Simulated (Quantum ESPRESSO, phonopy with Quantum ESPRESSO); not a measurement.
## RbH (Fm-3m): linear response and finite displacements

Aim: phonons of RbH (Fm-3m) by perturbation theory and by displaced supercells.

Program: Quantum ESPRESSO 7.5. Level of theory: DFT LDA, scalar-relativistic, plane waves, PseudoDojo norm-conserving pseudopotentials. Results are calculated unless marked as measured.

The database entry behind the starting cell differs from later determinations by our own check (0.1 to 0.3 % short, probably kX units), so it need not match the best structure at ambient conditions.

**1. The structure**

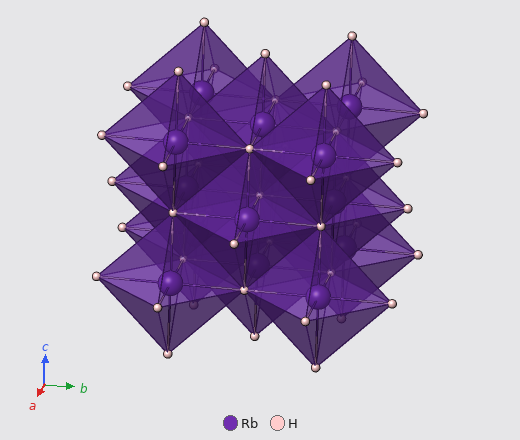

Start, viewed slightly off an axis; rubidium purple, hydrogen pink. This picture shows the conventional cell, with its axes. Some periodic images of atoms are drawn too.

**2. A first look**

Before anything dear is run, a loose run with smearing shows whether this is a metal and how far the cell is from rest.

The input, probe.in:

```
&CONTROL
  calculation = 'scf'
  prefix      = 'x'
  outdir      = './tmp'
  pseudo_dir  = './pseudo'
  tprnfor     = .true.
  tstress     = .true.
  verbosity   = 'high'
/
&SYSTEM
  ibrav       = 2
  celldm(1)   = 11.40827661
  nat         = 2
  ntyp        = 2
  ecutwfc     = 74.0
  occupations = 'smearing'
  smearing    = 'gaussian'
  degauss     = 0.01
/
&ELECTRONS
  conv_thr         = 1.0d-07
  mixing_beta      = 0.7
  electron_maxstep = 100
/
ATOMIC_SPECIES
 Rb     85.4678  Rb.upf
 H       1.0080  H.upf
ATOMIC_POSITIONS crystal
 Rb     0.000000000   0.000000000   0.000000000
 H      0.500000000   0.500000000   0.500000000
K_POINTS automatic
 6 6 6 0 0 0
```

Command:

```sh
$ OMP_NUM_THREADS=1 mpirun -n 2 pw.x -nk 2 -in probe.in > probe.out
```

The program printed:

```text
[banners, grids, parts of the stress and lines that vanish by symmetry left out]
Program PWSCF v.7.5
     bravais-lattice index     =            2
     lattice parameter (alat)  =      11.4083  a.u.
[...]
kinetic-energy cutoff     =      74.0000  Ry
     charge density cutoff     =     296.0000  Ry
     scf convergence threshold =      1.0E-07
[...]
Exchange-correlation= SLA  PW   NOGX NOGC
                           (   1   4   0   0   0   0   0)
[...]
48 Sym. Ops., with inversion, found
[...]
(     0          1          0      )
                  (     0          0          1      )
[...]
(  0.0000000  1.0000000  0.0000000 )
                  (  0.0000000  0.0000000  1.0000000 )
[...]
(     1          0         -1      )
                  (     0          0         -1      )
[...]
(  0.0000000 -1.0000000  0.0000000 )
[...]
(     0          1         -1      )
                  (     0          1          0      )
[...]
( -1.0000000  0.0000000  0.0000000 )
                  (  0.0000000  1.0000000  0.0000000 )
[...]
number of k points=    16  Gaussian smearing, width (Ry)=  0.0100
[...]
End of self-consistent calculation
[...]
the Fermi energy is     3.0641 ev
!    total energy              =     -55.39178303 Ry
[...]
convergence has been achieved in   5 iterations
[...]
atom    1 type  1   force =     0.00000000    0.00000000   -0.00000000
     atom    2 type  2   force =     0.00000000    0.00000000   -0.00000000
[...]
Total force =     0.000000     Total SCF correction =     0.000000
[...]
total   stress  (Ry/bohr**3)                   (kbar)     P=      -14.81
[...]
XML data file, charge density, pseudopotentials, collected wavefunctions

   JOB DONE.
```

It took 9 s on 2 MPI ranks of Arm Neoverse N1, shared host; 16 s of CPU time.

This step gave:

```
volume per atom   : 27.50 Å³
pressure          : -1.481 GPa
gap on the k-mesh : 2.535 eV
```

A gap of 2.5 eV opens on this mesh, so the crystal is taken as an insulator; the start stands at -1.5 GPa.

**3. Relaxing the cell and atoms**

The harmonic expansion starts where the forces on the atoms vanish, and stress shifts the frequencies, so cell and atoms are relaxed with tight thresholds.

The input, relax.in:

```
&CONTROL
  calculation   = 'vc-relax'
  prefix        = 'x'
  outdir        = './tmp'
  pseudo_dir    = './pseudo'
  tprnfor       = .true.
  tstress       = .true.
  forc_conv_thr = 2.0d-05
  etot_conv_thr = 1.0d-07
  nstep         = 40
/
&SYSTEM
  ibrav       = 2
  celldm(1)   = 11.40827661
  nat         = 2
  ntyp        = 2
  ecutwfc     = 74.0
  occupations = 'fixed'
  nbnd        = 7
/
&ELECTRONS
  conv_thr         = 1.0d-11
  mixing_beta      = 0.7
  electron_maxstep = 100
/
&IONS
/
&CELL
  press_conv_thr = 0.1
/
ATOMIC_SPECIES
 Rb     85.4678  Rb.upf
 H       1.0080  H.upf
ATOMIC_POSITIONS crystal
 Rb     0.000000000   0.000000000   0.000000000
 H      0.500000000   0.500000000   0.500000000
K_POINTS automatic
 6 6 6 0 0 0
```

Command:

```sh
$ OMP_NUM_THREADS=1 mpirun -n 2 pw.x -nk 2 -in relax.in > relax.out
```

The program printed:

```text
[banners, grids, parts of the stress and lines that vanish by symmetry left out]
[banner, memory and clock lines left out]
Program PWSCF v.7.5

[...]
kinetic-energy cutoff     =      74.0000  Ry
     charge density cutoff     =     296.0000  Ry
     scf convergence threshold =      1.0E-11
[...]
energy convergence thresh.=      1.0E-07
     force convergence thresh. =      2.0E-05
     press convergence thresh. =      1.0E-01
     Exchange-correlation= SLA  PW   NOGX NOGC
                           (   1   4   0   0   0   0   0)
[...]
48 Sym. Ops., with inversion, found
[...]
number of k points=    16
[...]
End of self-consistent calculation
[...]
highest occupied, lowest unoccupied level (ev):     1.9994    4.5352
!    total energy              =     -55.39178304 Ry
[...]
convergence has been achieved in  11 iterations
[...]
atom    1 type  1   force =     0.00000000    0.00000000    0.00000000
     atom    2 type  2   force =     0.00000000    0.00000000   -0.00000000
     Total force =     0.000000     Total SCF correction =     0.000000
[...]
total   stress  (Ry/bohr**3)                   (kbar)     P=      -14.76
[...]
number of bfgs steps    =   0
[...]
CELL_PARAMETERS (alat= 11.40827661)
[...]
ATOMIC_POSITIONS (crystal)
Rb               0.0000000000        0.0000000000        0.0000000000
H                0.5000000000        0.5000000000        0.5000000000
[...]
New effective cutoffs (rho, wfc):  296.32   74.35
[...]
End of self-consistent calculation
[...]
highest occupied, lowest unoccupied level (ev):     2.0513    4.5825
!    total energy              =     -55.39205622 Ry
[...]
convergence has been achieved in   5 iterations
[...]
atom    1 type  1   force =    -0.00000000    0.00000000   -0.00000000
     atom    2 type  2   force =     0.00000000    0.00000000    0.00000000
     Total force =     0.000000     Total SCF correction =     0.000000
[...]
total   stress  (Ry/bohr**3)                   (kbar)     P=      -14.09
[...]
number of bfgs steps    =   1
[...]
WARNING: bfgs curvature condition failed, Theta= 0.842
[...]
CELL_PARAMETERS (alat= 11.40827661)
[...]
ATOMIC_POSITIONS (crystal)
Rb              -0.0000000000       -0.0000000000        0.0000000000
H                0.5000000000        0.5000000000        0.5000000000
[...]
New effective cutoffs (rho, wfc):  298.57   74.92
[...]
End of self-consistent calculation
[...]
highest occupied, lowest unoccupied level (ev):     2.1305    4.6543
!    total energy              =     -55.39243925 Ry
[...]
convergence has been achieved in   7 iterations
[...]
atom    1 type  1   force =     0.00000000    0.00000000    0.00000000
     atom    2 type  2   force =     0.00000000    0.00000000    0.00000000
     Total force =     0.000000     Total SCF correction =     0.000000
[...]
total   stress  (Ry/bohr**3)                   (kbar)     P=      -13.04
[...]
number of bfgs steps    =   2
[...]
CELL_PARAMETERS (alat= 11.40827661)
[...]
ATOMIC_POSITIONS (crystal)
[...]
New effective cutoffs (rho, wfc):  301.99   75.77
[...]
End of self-consistent calculation
[...]
!    total energy              =     -55.39413802 Ry
[...]
convergence has been achieved in   8 iterations
[...]
atom    1 type  1   force =    -0.00000000   -0.00000000   -0.00000000
     atom    2 type  2   force =     0.00000000    0.00000000    0.00000000
     Total force =     0.000000     Total SCF correction =     0.000000
[...]
total   stress  (Ry/bohr**3)                   (kbar)     P=       -3.73
[...]
number of bfgs steps    =   5
[...]
New effective cutoffs (rho, wfc):  321.55   80.68
[...]
highest occupied, lowest unoccupied level (ev):     2.9785    5.4013
!    total energy              =     -55.39425060 Ry
[...]
convergence has been achieved in   8 iterations
[...]
atom    1 type  1   force =     0.00000000    0.00000000    0.00000000
     atom    2 type  2   force =     0.00000000    0.00000000    0.00000000
     Total force =     0.000000     Total SCF correction =     0.000000
[...]
total   stress  (Ry/bohr**3)                   (kbar)     P=        0.39
[...]
number of bfgs steps    =   6
[...]
New effective cutoffs (rho, wfc):  320.96   80.53
[...]
highest occupied, lowest unoccupied level (ev):     2.9559    5.3818
!    total energy              =     -55.39425176 Ry
[...]
convergence has been achieved in   6 iterations
[...]
atom    1 type  1   force =     0.00000000   -0.00000000   -0.00000000
     atom    2 type  2   force =    -0.00000000    0.00000000    0.00000000
     Total force =     0.000000     Total SCF correction =     0.000000
[...]
total   stress  (Ry/bohr**3)                   (kbar)     P=       -0.02
[...]
number of bfgs steps    =   7
[...]
CELL_PARAMETERS (alat= 11.40827661)
[...]
ATOMIC_POSITIONS (crystal)
[...]
New effective cutoffs (rho, wfc):  320.98   80.54
[...]
End of self-consistent calculation
[...]
highest occupied, lowest unoccupied level (ev):     2.9567    5.3825
!    total energy              =     -55.39425176 Ry
[...]
convergence has been achieved in   3 iterations
[...]
atom    1 type  1   force =     0.00000000    0.00000000    0.00000000
     atom    2 type  2   force =     0.00000000   -0.00000000   -0.00000000
     Total force =     0.000000     Total SCF correction =     0.000000
[...]
total   stress  (Ry/bohr**3)                   (kbar)     P=        0.00
[...]
bfgs converged in   9 scf cycles and   8 bfgs steps
[...]
End of BFGS Geometry Optimization
     Final enthalpy           =     -55.3942517598 Ry
     File ./tmp/x.bfgs deleted, as requested
[...]
CELL_PARAMETERS (alat= 11.40827661)
[...]
ATOMIC_POSITIONS (crystal)
Rb              -0.0000000000        0.0000000000       -0.0000000000
H                0.5000000000        0.5000000000        0.5000000000
[...]
Final scf calculation at the relaxed structure.
[...]
kinetic-energy cutoff     =      74.0000  Ry
     charge density cutoff     =     296.0000  Ry
     scf convergence threshold =      1.0E-13
[...]
press convergence thresh. =      1.0E-01
     Exchange-correlation= SLA  PW   NOGX NOGC
                           (   1   4   0   0   0   0   0)
[...]
48 Sym. Ops., with inversion, found
[...]
number of k points=    16
[...]
c_bands:  1 eigenvalues not converged
     c_bands:  1 eigenvalues not converged
[...]
End of self-consistent calculation
[...]
highest occupied, lowest unoccupied level (ev):     2.9567    5.3825
!    total energy              =     -55.39423360 Ry
[...]
convergence has been achieved in  10 iterations
[...]
atom    1 type  1   force =    -0.00000000    0.00000000   -0.00000000
     atom    2 type  2   force =     0.00000000   -0.00000000    0.00000000
     Total force =     0.000000     Total SCF correction =     0.000000
[...]
total   stress  (Ry/bohr**3)                   (kbar)     P=       -0.03
[...]
XML data file, charge density, pseudopotentials, collected wavefunctions
```

The job ended after 79 s (2 MPI ranks; 2.5 min of CPU time).

Relaxation path:

```tsv
step	energy less that of the first step (eV)	largest force (eV/Å)	pressure (GPa)	volume (Å³)
1	0.0000	0.0000	-1.48	55.01
2	-0.0037	0.0000	-1.41	54.59
3	-0.0089	0.0000	-1.30	53.98
4	-0.0159	0.0000	-1.14	53.06
5	-0.0243	0.0000	-0.86	51.71
6	-0.0320	0.0000	-0.37	49.73
7	-0.0336	0.0000	0.04	48.30
8	-0.0336	0.0000	0.00	48.43
9	-0.0336	0.0000	0.00	48.42
10	-0.0333	0.0000	0.00	48.42
```

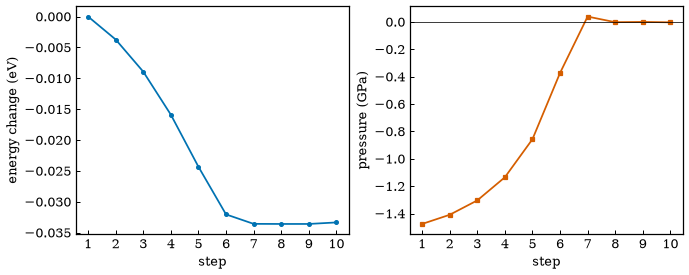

Energy and pressure along the relaxation.

```tsv
conventional cell, symmetrised	before	after	change
a (Å)	6.037	5.786	-4.2 %
b (Å)	6.037	5.786	-4.2 %
c (Å)	6.037	5.786	-4.2 %
volume (Å³/atom)	27.50	24.21	-12.0 %
```

The relaxed structure:

```
CELL_PARAMETERS angstrom
-2.89298 0.00000 2.89298
0.00000 2.89298 2.89298
-2.89298 2.89298 0.00000
ATOMIC_POSITIONS crystal
Rb 0.00000 0.00000 0.00000
H 0.50000 0.50000 0.50000
```

The last row of the table of steps is pw.x's closing run on a basis chosen anew for the final cell, so its energy can jump.

This step gave:

```
volume per atom   : 24.21 Å³
pressure          : -0.003000 GPa
gap on the k-mesh : 2.426 eV
```

The volume changes by -12.0 % from the cell with which this run began.

**4. Ground state**

The response is built on this ground state, so it is converged far tighter than an energy would need. With a gap, occupations are fixed, which also allows the response to an electric field.

The input, scf.in:

```
&CONTROL
  calculation = 'scf'
  prefix      = 'x'
  outdir      = './tmp'
  pseudo_dir  = './pseudo'
  tprnfor     = .true.
  tstress     = .true.
/
&SYSTEM
  ibrav       = 2
  celldm(1)   = 10.93387634
  nat         = 2
  ntyp        = 2
  ecutwfc     = 74.0
  occupations = 'fixed'
  nbnd        = 7
/
&ELECTRONS
  conv_thr         = 1.0d-12
  mixing_beta      = 0.7
  electron_maxstep = 100
/
ATOMIC_SPECIES
 Rb     85.4678  Rb.upf
 H       1.0080  H.upf
ATOMIC_POSITIONS crystal
 Rb     0.000000000   0.000000000   0.000000000
 H      0.500000000   0.500000000   0.500000000
K_POINTS automatic
 6 6 6 0 0 0
```

Command:

```sh
$ OMP_NUM_THREADS=1 mpirun -n 2 pw.x -nk 2 -in scf.in > scf.out
```

The program printed:

```text
[banners, grids, parts of the stress and lines that vanish by symmetry left out]
[banner, memory and clock lines left out]
Program PWSCF v.7.5

[...]
kinetic-energy cutoff     =      74.0000  Ry
     charge density cutoff     =     296.0000  Ry
     scf convergence threshold =      1.0E-12
[...]
Exchange-correlation= SLA  PW   NOGX NOGC
                           (   1   4   0   0   0   0   0)
[...]
48 Sym. Ops., with inversion, found
[...]
number of k points=    16
[...]
End of self-consistent calculation
[...]
highest occupied, lowest unoccupied level (ev):     2.9567    5.3825
!    total energy              =     -55.39423360 Ry
[...]
convergence has been achieved in  10 iterations
[...]
atom    1 type  1   force =     0.00000000   -0.00000000    0.00000000
     atom    2 type  2   force =     0.00000000    0.00000000    0.00000000
     Total force =     0.000000     Total SCF correction =     0.000000
[...]
total   stress  (Ry/bohr**3)                   (kbar)     P=       -0.03
[...]
XML data file, charge density, pseudopotentials, collected wavefunctions
```

The job ended after 11 s (2 MPI ranks).

The cell stands at -0.0030 GPa, close enough for phonons.

[end of part 1 of 4]

[Host names and launcher messages were left out of these logs when they were recorded.]

[Logs are printed without paths, hosts, clocks, repeated set-up lines and the standing remarks that a program may print on its own settings, such as how far it seeks lower states.]

[Hosts, paths, dates, database ids (printed as entryN), source tags and the programs' standing remarks are cut or masked in the printed files.]
